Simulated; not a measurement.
## Geometry relaxation, with input and output: MgO (part 1 of 2)

- system: MgO (Fm-3m, 2 atoms in the cell)
- method: DFT PBEsol, scalar-relativistic, plane waves, PAW, no spin polarisation

The structure derives from an entry of the Crystallography Open Database. It belongs to a series of runs on one base structure; here: relaxed at 6 GPa.

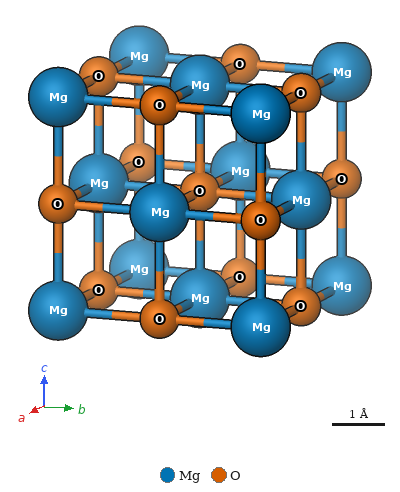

The input geometry (ball-and-stick view of the cell 4 times as large as that of the calculation, set on its symmetry axes, seen slightly off an axis). Near neighbours in the crystal (not all of them lie inside the picture): Mg has 6 O at 2.11 Å; O has 6 Mg at 2.11 Å.

**The input**
```yaml
crystal:
  lattice:
    - [0.0, 2.1070853427, 2.1070853427]
    - [2.1070853427, 0.0, 2.1070853427]
    - [2.1070853427, 2.1070853427, 0.0]
  atoms:
    - { symbol: Mg, position: [0.0, 0.0, 0.0] }
    - { symbol: O, position: [0.5, 0.5, 0.5] }
basis:
  ecutwfc: 420
kpoints:
  mp_grid: { grid: [10, 10, 10] }
hamiltonian:
  xc: pbesol
scf:
  occupations: { method: fixed }
output:
  forces: true
  stress: true
  eigenvalues: true
  write_density: true
  write_potential: true
  elf: true
  volumetric_format: npy
relax:
  adjacent_minimum: "off"
  f_tol: 0.001
  max_steps: 60
  cell: { stress_tol: 0.02, p_target: 6.0 }
```

Launch command:
```bash
dft run input.yaml --threads 1 --pin off --max-ram 3072MiB --backend cpu --events-out ev --progress --plain --runs-dir out
```

**The program's output**
```
Engine: dft, aarch64-unknown-linux-gnu
Pseudopotentials: kind: paw
Pseudopotential: Mg, paw, valence charge 10, recommended cutoff 420 eV (normal), Mg.paw
Pseudopotential: O, paw, valence charge 6, recommended cutoff 420 eV (normal), O.paw
Functional definition: PBEsol
  exchange = pbesol_x
  correlation = pbesol_c
Crystal: 2 atoms, lattice volume = 18.710 Å³
Basis set: ecut = 420 eV, 339 PW (Γ), exchange–correlation on 40×40×40 points (8 copies of the dense FFT grid, shifted against one another)
Bands: 12, of which v1, the nominal top of the filled ones, is band 8 counted from 1 (7 counted from 0)
Symmetry: 48 space group operations
Space group: Fm-3m (ITA 225), of the structure as read, at distance tolerance 2.7e-5 Å
k-points: 47 of 1000
Non-local potential: Mg, projectors of the file, l = 0: 3, l = 1: 2, l = 2: 1
Non-local potential: O, projectors of the file, l = 0: 2, l = 1: 2, l = 2: 1
PAW form: soft (Blöchl's): semilocal exchange-correlation on the pseudo side does not see the compensation charge
PAW frozen core: Mg, regenerated for the run's functional, and the local potential with it (the file was generated under x = pbe(κ = 0.804, μ = 0.2195149727645171), c = pbe(β = 0.06672455060314922))
PAW frozen core: O, regenerated for the run's functional, and the local potential with it (the file was generated under x = pbe(κ = 0.804, μ = 0.2195149727645171), c = pbe(β = 0.06672455060314922))
PAW one-centre angular grid: Mg, 110 points (default); XC on 64 Gauss nodes
PAW one-centre angular grid: O, 110 points (default); XC on 64 Gauss nodes
Initial density: superposition of atomic densities (neutral atoms: chi_scale 0, normalization atom), corrected by the library's trained network
Initial wavefunctions: pseudopotential atomic-orbital guess
Functional: x = pbesol(κ = 0.804, μ = 0.12345679012345678), c = pbesol(β = 0.046)
SCF iter   1: F=—  HF=-2475.881017 eV  |F-HF|=—  |Δ(HF+E_count)|=         —  Δρ=1.46e-2  dr2=3.17e-2  ethr=1.77e-3  ⟨swp⟩=4.6  Hψ=2941  notcnv=0  defer=84
preconditioner: auto → none  [insulator: Δε(μ)=4.494 eV  Ē_g=18.274 eV  n_scr=8 (ndim 8)  ℏωp=24.3 eV  f_vac=0.000  ε∞_Penn≈2.8]
SCF iter   2: F=—  HF=-2475.873305 eV  |F-HF|=—  |Δ(HF+E_count)|=   7.71e-3  Δρ=6.95e-3  dr2=5.91e-3  ethr=1.98e-4  ⟨swp⟩=2.1  Hψ=1156  notcnv=0  defer=92
SCF iter   3: F=—  HF=-2475.871437 eV  |F-HF|=—  |Δ(HF+E_count)|=   1.87e-3  Δρ=8.59e-4  dr2=7.02e-5  ethr=3.69e-5  ⟨swp⟩=2.0  Hψ=794  notcnv=0  defer=92
SCF iter   4: F=—  HF=-2475.871403 eV  |F-HF|=—  |Δ(HF+E_count)|=   3.35e-5  Δρ=1.38e-4  dr2=1.64e-6  ethr=4.39e-7  ⟨swp⟩=2.0  Hψ=777  notcnv=0  defer=71
iter 5 did not close the SCF: its close was put off for the readings that it lacked (scf_convergence_deferred on its scf_iter line)
SCF iter   5: F=-2475.871404 eV  HF=-2475.871405 eV  |F-HF|=3.95e-8  |Δ(HF+E_count)|=   1.08e-6  Δρ=2.03e-5  dr2=3.00e-8  ethr=1.03e-8  ⟨swp⟩=2.4  Hψ=821  notcnv=0  defer=61
SCF iter   6: F=-2475.871405 eV  HF=-2475.871405 eV  |F-HF|=3.65e-10  |Δ(HF+E_count)|=   1.93e-8  Δρ=2.57e-6  dr2=3.37e-10  ethr=1.88e-10  ⟨swp⟩=7.8  Hψ=3689  notcnv=0
SCF 1 converged in 6 iterations: F = -2475.871405 eV  dr2 = 3.37e-10
  greatest PAW one-centre occupation: 1.000 electrons in one spin orbital (limit 2), on the Mg atom at site 0 (counted from 0), in its partial waves of l = 0
relax step   1: F+E_penalty+E_count = -2475.87140451 eV  Δ(F+E_penalty+E_count) = +0.000e0 eV  max|allowed force component| = 8.579e-30 eV/Å  Δτ_max = 0.0000 Å  P = -0.006 GPa  Ω = 18.710 Å³  (6 SCF iters, dr2 threshold 1.00e-7 eV, accepted)
Crystal: 2 atoms, lattice volume = 18.414 Å³
Initial density: handed on by an earlier stage of this run
Initial wavefunctions: those handed on with the density
iter 1 solved again at ethr=2.28e-6 eV; its pass at ethr=3.10e-3 eV (dr2=3.65e-4 eV) is discarded
SCF iter   1: F=—  HF=-2475.870268 eV  |F-HF|=—  |Δ(HF+E_count)|=         —  Δρ=1.60e-3  dr2=3.64e-4  ethr=2.28e-6  ⟨swp⟩=2.1  Hψ=3348  notcnv=0  defer=85
preconditioner: auto → none  [insulator: Δε(μ)=4.782 eV  Ē_g=18.573 eV  n_scr=8 (ndim 8)  ℏωp=24.5 eV  f_vac=0.000  ε∞_Penn≈2.7]
SCF iter   2: F=—  HF=-2475.870194 eV  |F-HF|=—  |Δ(HF+E_count)|=   7.38e-5  Δρ=7.43e-4  dr2=6.29e-5  ethr=2.28e-6  ⟨swp⟩=2.0  Hψ=836  notcnv=0  defer=78
SCF iter   3: F=—  HF=-2475.870164 eV  |F-HF|=—  |Δ(HF+E_count)|=   3.04e-5  Δρ=2.52e-4  dr2=6.66e-6  ethr=3.93e-7  ⟨swp⟩=2.0  Hψ=733  notcnv=0  defer=10
SCF iter   4: F=—  HF=-2475.870166 eV  |F-HF|=—  |Δ(HF+E_count)|=   2.39e-6  Δρ=6.01e-5  dr2=3.59e-7  ethr=4.16e-8  ⟨swp⟩=2.0  Hψ=748  notcnv=0  defer=8
SCF iter   5: F=-2475.870166 eV  HF=-2475.870166 eV  |F-HF|=3.25e-9  |Δ(HF+E_count)|=   2.03e-7  Δρ=6.80e-6  dr2=4.63e-9  ethr=1.25e-9  ⟨swp⟩=9.7  Hψ=4188  notcnv=0
SCF 2 converged in 5 iterations: F = -2475.870166 eV  dr2 = 4.63e-9
relax step   2: F+E_penalty+E_count = -2475.87016647 eV  Δ(F+E_penalty+E_count) = +1.238e-3 eV  max|allowed force component| = 2.408e-30 eV/Å  Δτ_max = 0.0000 Å  P = +2.708 GPa  Ω = 18.414 Å³  energy of the carried Pulay correction = +1.227e-3 eV  (5 SCF iters, dr2 threshold 2.00e-7 eV, accepted)
Crystal: 2 atoms, lattice volume = 18.067 Å³
iter 1 solved again at ethr=3.35e-6 eV; its pass at ethr=3.10e-3 eV (dr2=5.36e-4 eV) is discarded
SCF iter   1: F=—  HF=-2475.862244 eV  |F-HF|=—  |Δ(HF+E_count)|=         —  Δρ=2.00e-3  dr2=5.56e-4  ethr=3.35e-6  ⟨swp⟩=1.4  Hψ=3409  notcnv=0  defer=88
preconditioner: auto → none  [insulator: Δε(μ)=4.973 eV  Ē_g=18.796 eV  n_scr=8 (ndim 8)  ℏωp=24.7 eV  f_vac=0.000  ε∞_Penn≈2.7]
SCF iter   2: F=—  HF=-2475.862127 eV  |F-HF|=—  |Δ(HF+E_count)|=   1.17e-4  Δρ=9.15e-4  dr2=9.23e-5  ethr=3.35e-6  ⟨swp⟩=2.0  Hψ=839  notcnv=0  defer=83
SCF iter   3: F=—  HF=-2475.862093 eV  |F-HF|=—  |Δ(HF+E_count)|=   3.39e-5  Δρ=3.02e-4  dr2=9.21e-6  ethr=5.77e-7  ⟨swp⟩=2.0  Hψ=767  notcnv=0  defer=24
SCF iter   4: F=—  HF=-2475.862097 eV  |F-HF|=—  |Δ(HF+E_count)|=   3.65e-6  Δρ=6.95e-5  dr2=4.58e-7  ethr=5.76e-8  ⟨swp⟩=2.1  Hψ=752  notcnv=0  defer=23
SCF iter   5: F=-2475.862097 eV  HF=-2475.862097 eV  |F-HF|=4.44e-9  |Δ(HF+E_count)|=   2.85e-7  Δρ=7.68e-6  dr2=5.49e-9  ethr=1.25e-9  ⟨swp⟩=9.7  Hψ=4223  notcnv=0
SCF 3 converged in 5 iterations: F = -2475.862097 eV  dr2 = 5.49e-9
relax step   3: F+E_penalty+E_count = -2475.86209690 eV  Δ(F+E_penalty+E_count) = +8.070e-3 eV  max|allowed force component| = 1.683e-29 eV/Å  Δτ_max = 0.0000 Å  P = +6.154 GPa  Ω = 18.067 Å³  energy of the carried Pulay correction = +2.689e-3 eV  (5 SCF iters, dr2 threshold 2.00e-7 eV, accepted)
Crystal: 2 atoms, lattice volume = 18.083 Å³
iter 1 solved again at ethr=7.24e-9 eV; its pass at ethr=3.10e-3 eV (dr2=1.16e-6 eV) is discarded
SCF iter   1: F=—  HF=-2475.862620 eV  |F-HF|=—  |Δ(HF+E_count)|=         —  Δρ=9.04e-5  dr2=1.10e-6  ethr=7.24e-9  ⟨swp⟩=2.1  Hψ=3255  notcnv=0
preconditioner: auto → none  [insulator: Δε(μ)=4.953 eV  Ē_g=18.775 eV  n_scr=8 (ndim 8)  ℏωp=24.7 eV  f_vac=0.000  ε∞_Penn≈2.7]
SCF iter   2: F=—  HF=-2475.862608 eV  |F-HF|=—  |Δ(HF+E_count)|=   1.23e-5  Δρ=4.04e-5  dr2=1.95e-7  ethr=6.90e-9  ⟨swp⟩=2.0  Hψ=751  notcnv=0
SCF iter   3: F=-2475.862608 eV  HF=-2475.862608 eV  |F-HF|=1.99e-9  |Δ(HF+E_count)|=   5.43e-8  Δρ=1.10e-5  dr2=1.24e-8  ethr=3.69e-10  ⟨swp⟩=8.8  Hψ=3775  notcnv=0
SCF 4 converged in 3 iterations: F = -2475.862608 eV  dr2 = 1.24e-8
relax step   4: F+E_penalty+E_count = -2475.86260788 eV  Δ(F+E_penalty+E_count) = -5.110e-4 eV  max|allowed force component| = 1.292e-29 eV/Å  Δτ_max = 0.0000 Å  P = +5.997 GPa  Ω = 18.083 Å³  energy of the carried Pulay correction = +2.624e-3 eV  (3 SCF iters, dr2 threshold 5.90e-8 eV, accepted)
Initial wavefunctions: pseudopotential atomic-orbital guess (no wavefunctions were taken with the density)
iter 1 solved again at ethr=2.59e-8 eV; its pass at ethr=3.10e-3 eV (dr2=4.14e-6 eV) is discarded
SCF iter   1: F=—  HF=-2475.860445 eV  |F-HF|=—  |Δ(HF+E_count)|=         —  Δρ=2.86e-4  dr2=2.16e-6  ethr=2.59e-8  ⟨swp⟩=3.5  Hψ=4564  notcnv=0  defer=91
preconditioner: auto → none  [insulator: Δε(μ)=4.954 eV  Ē_g=18.776 eV  n_scr=8 (ndim 8)  ℏωp=24.7 eV  f_vac=0.000  ε∞_Penn≈2.7]
SCF iter   2: F=—  HF=-2475.860435 eV  |F-HF|=—  |Δ(HF+E_count)|=   1.02e-5  Δρ=1.32e-4  dr2=7.02e-7  ethr=1.35e-8  ⟨swp⟩=2.0  Hψ=752  notcnv=0  defer=70
SCF iter   3: F=—  HF=-2475.860435 eV  |F-HF|=—  |Δ(HF+E_count)|=   1.41e-7  Δρ=6.26e-5  dr2=1.20e-7  ethr=4.39e-9  ⟨swp⟩=2.0  Hψ=675  notcnv=0  defer=10
SCF iter   4: F=—  HF=-2475.860435 eV  |F-HF|=—  |Δ(HF+E_count)|=   1.17e-7  Δρ=4.12e-6  dr2=8.09e-10  ethr=7.52e-10  ⟨swp⟩=2.0  Hψ=752  notcnv=0  defer=10
SCF iter   5: F=-2475.860435 eV  HF=-2475.860435 eV  |F-HF|=2.27e-12  |Δ(HF+E_count)|=  8.70e-10  Δρ=1.94e-7  dr2=1.61e-12  ethr=1.00e-12  ⟨swp⟩=6.2  Hψ=3291  notcnv=0
SCF 5 converged in 5 iterations: F = -2475.860435 eV  dr2 = 1.61e-12
relax step   5: F+E_penalty+E_count = -2475.86043510 eV  Δ(F+E_penalty+E_count) = +2.173e-3 eV  max|allowed force component| = 5.423e-30 eV/Å  Δτ_max = 0.0000 Å  P = +5.759 GPa  Ω = 18.083 Å³  stress off target by 2.41e-1 GPa  SCF on the basis re-selected at this cell (its energy is not comparable with the rows above)  (5 SCF iters)
basis re-selected at this cell: Δ(F+E_penalty+E_count) = +2.173e-3 eV, ΔP = -0.238 GPa vs the last step (what re-selecting the basis moved, of the pressure what is left beyond the Pulay correction that the steps carried, after the strain that the cell walked since its last selection, with what the two solves' SCF thresholds leave and, on support functions, any second-order correction that the steps lacked; it is no measure of the basis error at this ecutwfc). This SCF's stress stands 2.41e-1 GPa from its target on what of the cell is left free (relax.cell.stress_tol is 2.00e-2 GPa) and its largest allowed force component is 5.42e-30 eV/Å (relax.f_tol is 1.00e-3 eV/Å): not within both, so this SCF does not close the relaxation
Crystal: 2 atoms, lattice volume = 18.059 Å³
iter 1 solved again at ethr=1.76e-8 eV; its pass at ethr=3.10e-3 eV (dr2=2.81e-6 eV) is discarded
SCF iter   1: F=—  HF=-2475.859690 eV  |F-HF|=—  |Δ(HF+E_count)|=         —  Δρ=1.40e-4  dr2=2.70e-6  ethr=1.76e-8  ⟨swp⟩=2.2  Hψ=3266  notcnv=0
preconditioner: auto → none  [insulator: Δε(μ)=4.968 eV  Ē_g=18.792 eV  n_scr=8 (ndim 8)  ℏωp=24.7 eV  f_vac=0.000  ε∞_Penn≈2.7]
SCF iter   2: F=—  HF=-2475.859677 eV  |F-HF|=—  |Δ(HF+E_count)|=   1.32e-5  Δρ=6.29e-5  dr2=4.33e-7  ethr=1.69e-8  ⟨swp⟩=2.0  Hψ=750  notcnv=0
SCF iter   3: F=-2475.859677 eV  HF=-2475.859677 eV  |F-HF|=1.26e-8  |Δ(HF+E_count)|=   9.76e-8  Δρ=2.05e-5  dr2=4.15e-8  ethr=9.08e-10  ⟨swp⟩=9.0  Hψ=4003  notcnv=0
SCF 6 converged in 3 iterations: F = -2475.859677 eV  dr2 = 4.15e-8
relax step   6: F+E_penalty+E_count = -2475.85967713 eV  Δ(F+E_penalty+E_count) = +7.580e-4 eV  max|allowed force component| = 5.933e-30 eV/Å  Δτ_max = 0.0000 Å  P = +5.998 GPa  Ω = 18.059 Å³  energy of the carried Pulay correction = +9.707e-5 eV  (3 SCF iters, dr2 threshold 1.45e-7 eV, accepted)
iter 1 solved again at ethr=2.43e-8 eV; its pass at ethr=3.10e-3 eV (dr2=3.89e-6 eV) is discarded
SCF iter   1: F=—  HF=-2475.859624 eV  |F-HF|=—  |Δ(HF+E_count)|=         —  Δρ=1.93e-5  dr2=3.85e-8  ethr=2.43e-8  ⟨swp⟩=3.6  Hψ=4575  notcnv=0  defer=91
preconditioner: auto → none  [insulator: Δε(μ)=4.967 eV  Ē_g=18.791 eV  n_scr=8 (ndim 8)  ℏωp=24.7 eV  f_vac=0.000  ε∞_Penn≈2.7]
SCF iter   2: F=—  HF=-2475.859611 eV  |F-HF|=—  |Δ(HF+E_count)|=   1.28e-5  Δρ=1.10e-5  dr2=8.68e-9  ethr=2.41e-10  ⟨swp⟩=2.0  Hψ=940  notcnv=0  defer=67
SCF iter   3: F=—  HF=-2475.859611 eV  |F-HF|=—  |Δ(HF+E_count)|=   6.16e-9  Δρ=2.84e-6  dr2=1.17e-9  ethr=5.43e-11  ⟨swp⟩=1.9  Hψ=649  notcnv=0  defer=67
SCF iter   4: F=—  HF=-2475.859611 eV  |F-HF|=—  |Δ(HF+E_count)|=  2.58e-10  Δρ=1.14e-6  dr2=1.44e-10  ethr=7.30e-12  ⟨swp⟩=2.0  Hψ=748  notcnv=0  defer=67
SCF iter   5: F=—  HF=-2475.859611 eV  |F-HF|=—  |Δ(HF+E_count)|=  4.27e-11  Δρ=3.37e-7  dr2=7.14e-12  ethr=1.00e-12  ⟨swp⟩=2.1  Hψ=672  notcnv=0  defer=67
SCF iter   6: F=-2475.859611 eV  HF=-2475.859611 eV  |F-HF|=4.55e-13  |Δ(HF+E_count)|=  1.36e-12  Δρ=1.05e-7  dr2=7.20e-13  ethr=1.00e-12  ⟨swp⟩=7.2  Hψ=2772  notcnv=0
SCF 7 converged in 6 iterations: F = -2475.859611 eV  dr2 = 7.20e-13
relax step   7: F+E_penalty+E_count = -2475.85961131 eV  Δ(F+E_penalty+E_count) = +6.582e-5 eV  max|allowed force component| = 6.525e-30 eV/Å  Δτ_max = 0.0000 Å  P = +5.994 GPa  Ω = 18.059 Å³  stress off target by 6.46e-3 GPa  SCF on the basis re-selected at this cell (its energy is not comparable with the rows above)  (6 SCF iters)
```

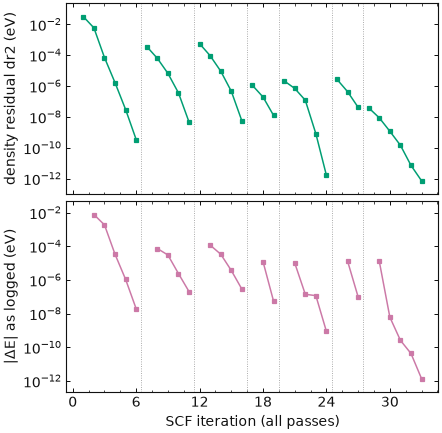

Convergence of the self-consistent field: density residual dr2 and size of the energy change against the SCF iteration. The dotted lines part the SCF passes of the relaxation: geometry steps, rejected trials and re-solves on a re-selected basis. The 7 passes take 3 to 6 iterations each, 33 in all.

Cost: the PBEsol cell relaxation behind this (2 atoms in its input) took 5.8 s of wall time on one thread of Arm Neoverse V2, with a peak memory of 0.26 GiB. The host was shared, and the program was a development build.
